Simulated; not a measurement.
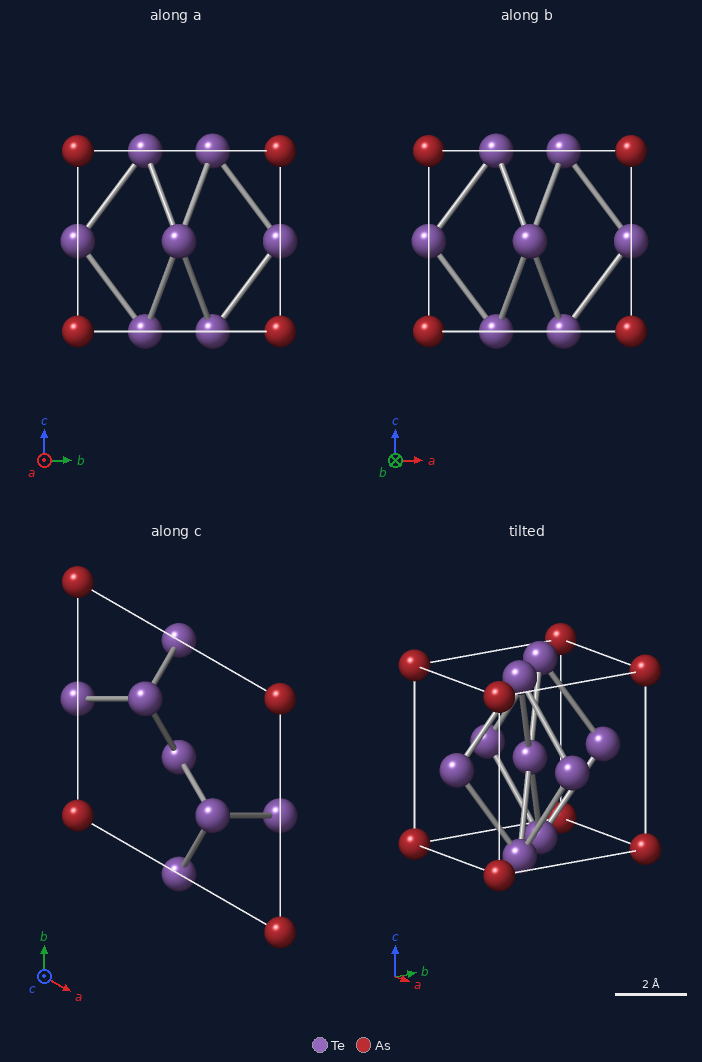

View along the a axis, along the b axis, along the c axis and slightly off an axis, drawn as a ball-and-stick model. Thin lines show the conventional unit cell, with boundary atoms drawn in all their periodic places.

Lattice parameters: a = 6.594 Å, b = 6.594 Å, c = 5.096 Å, α = 90.00°, β = 90.00°, γ = 120.00°. Put a along x and b in the xy plane.

Q: Write the structure as a POSCAR file.

A:
```
Te As
1.0
     6.594    0.000    0.000
    -3.297    5.711    0.000
     0.000    0.000    5.096
Te As
5 1
Direct
  0.6667 0.3333 0.0000
  0.5000 0.0000 0.5000
  0.5000 0.5000 0.5000
  0.0000 0.5000 0.5000
  0.3333 0.6667 0.0000
  0.0000 0.0000 0.0000
```

The structure comes from a structure type filled with these elements by a generator (whether the compound takes this form wasn't checked). Earlier steps of the study may have refined or changed the cell and positions. It was set up as input for a calculation with the program.

The PBE cell relaxation behind this (6 atoms in its input) was stopped at its time limit after 12 min of wall time on one thread of Arm Neoverse V1, with a peak memory of 0.64 GiB. The host was shared, and the program was a development build.
